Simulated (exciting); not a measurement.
# The Al K edge of AlN from the Bethe–Salpeter equation

AlN in the hexagonal space group P6₃/mmc; a = 3.312 Å and c = 4.188 Å. The absorbing Al atom has five N at 1.91 to 2.09 Å as nearest neighbours. The all-electron program exciting solved the Bethe–Salpeter equation for the Al K edge on LDA bands, with 16 empty bands on 5 × 5 × 3 k-points and a Lorentzian half width of 0.45 eV. The curves differ in how much of the interaction between the excited electron and the core hole they keep.

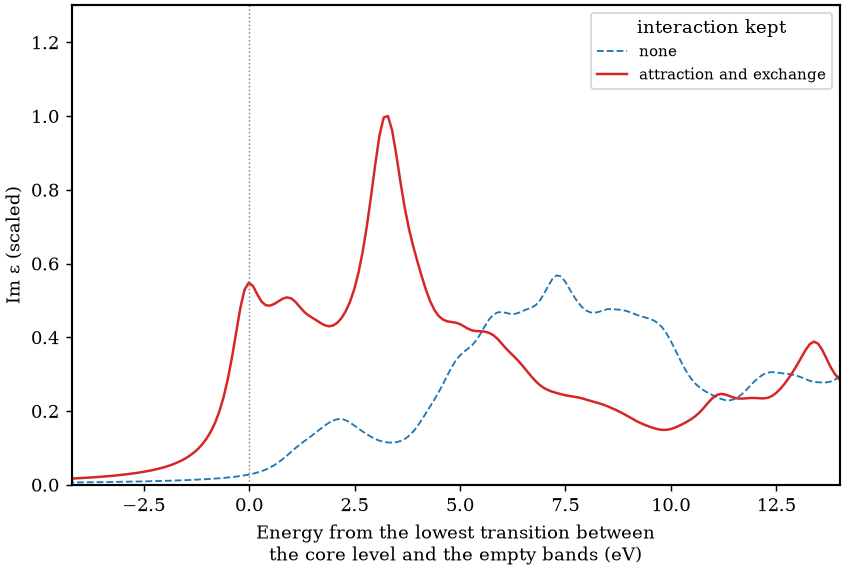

In the range drawn the curve without any interaction is highest at 7.3 eV, the one with the full interaction at 3.3 eV. Of the absorption drawn, the part below 3 eV rises from 9 to 35 %: the attraction between the electron and the hole moves weight down. The first bright line lies 0.1 eV below the plot's zero, too little on such a mesh to tell whether the core hole binds the electron. On 75 k-points such energies aren't converged. Small wiggles at higher energy come partly from the coarse mesh. The computed onset is no measured edge energy, so only energy differences are shown. AlN normally takes another structure (P6₃mc).

Measured cost of this study's runs, whether or not they are used above (exciting, LDA, LAPW, AlN, 4 atoms), on shared hosts:

| run | k-mesh | empty bands | hardware | runs | wall time |
| --- | --- | --- | --- | --- | --- |
| SCF | 5×5×4 | – | 4 MPI ranks of Intel Xeon at 2.70GHz | 2 | 32 to 45 s each |
| core-level BSE | 5×5×3 | 16 | 4 MPI ranks of Intel Xeon at 2.70GHz | 1 | 8.5 min |
| independent-particle core spectrum, from stored matrix elements | 5×5×3 | 16 | 4 threads of Intel Xeon at 2.70GHz | 1 | 1.5 s |

Each time is that of one step. Some steps read the files of earlier runs, which need not all be listed here.
